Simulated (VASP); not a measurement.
# CdS and CdTe: how the bands change down the column

CdS and CdTe in one structure type (F4̄3m), both calculated in VASP with the r²SCAN functional and spin–orbit coupling. They differ in one element alone, S and Te, which stand in one column of the periodic table. Each panel has its zero at its own valence-band top.

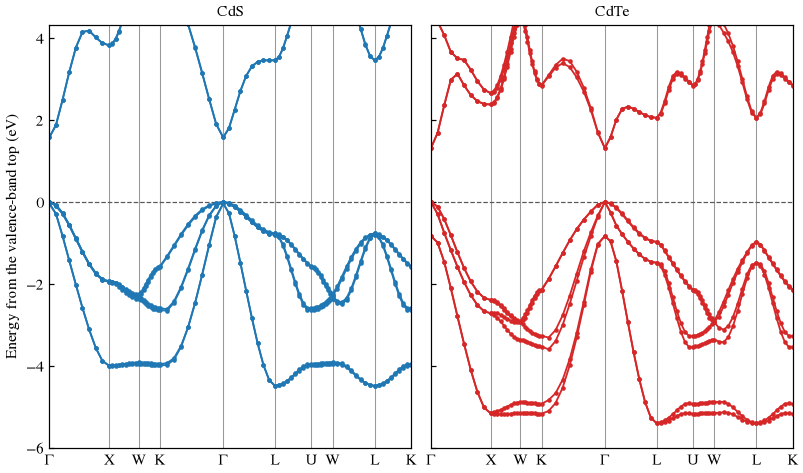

| compound | a (Å) | gap on the path (eV) | kind | valence top | conduction bottom |
| --- | --- | --- | --- | --- | --- |
| CdS | 5.83 | 1.57 | direct | Γ | Γ |
| CdTe | 6.28 | 1.31 | direct | Γ | Γ |

From CdS to CdTe the gap falls, from 1.57 to 1.31 eV. Both gaps are direct on this path. Spin–orbit coupling is included.

Run times and hardware (VASP, SCF and bands, r2SCAN, spin-orbit, 2 atoms, k-mesh 6×6×6, cutoff 350 eV), on shared hosts:

| formula | hardware | wall time |
| --- | --- | --- |
| CdS | 4 MPI ranks of AMD EPYC 9R45 (Zen 5) | 2.3 min |
| CdTe | 4 MPI ranks of Intel Xeon 6975P-C (Granite Rapids) | 2.3 min |
